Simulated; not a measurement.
# ε₂ of TiO₂: LDA, PBE and r²SCAN compared

Rutile (TiO₂) in the tetragonal space group P4₂/mnm, a = 4.592 Å and c = 2.957 Å. The same cell was run with LDA, PBE and r²SCAN on 6 × 6 × 10 k-points with the bands interpolated in between, from independent transitions between the bands. The plot shows ε₂ for a field along the optic axis.

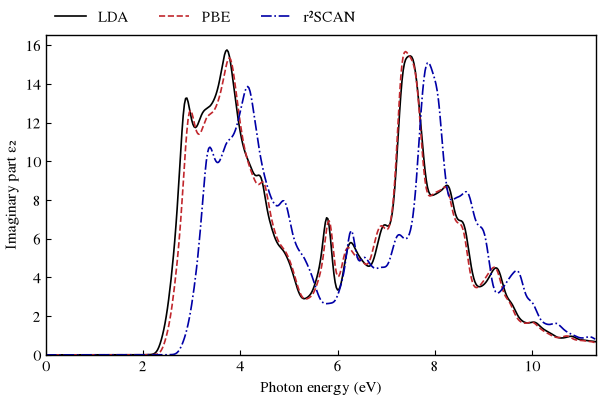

```
functional  smallest vertical gap (eV)  ε∞, field along the optic axis
       LDA                        1.82                            9.24
       PBE                        1.90                            8.90
    r²SCAN                        2.24                            7.77
```

r²SCAN opens the widest vertical gap, 2.24 eV, 0.42 eV more than LDA, and has the lowest ε∞. Excitons are missing, so measured absorption is stronger near its onset. Local fields are left out. All of these functionals as a rule give too small a gap.

Values given without a source come from calculations.

Measured cost of the runs behind these results (SCF, optical response and bands, TiO2, 6 atoms, k-mesh 5×5×8, dense mesh 6×6×10), all on 4 threads of Intel Xeon Platinum 8259CL at 2.50GHz (Skylake/Cascade Lake), shared host:

| level | cutoff | wall time |
| --- | --- | --- |
| LDA | 420 eV | 22 s |
| r2SCAN | 500 eV | 36 s |
| PBE | 420 eV | 23 s |
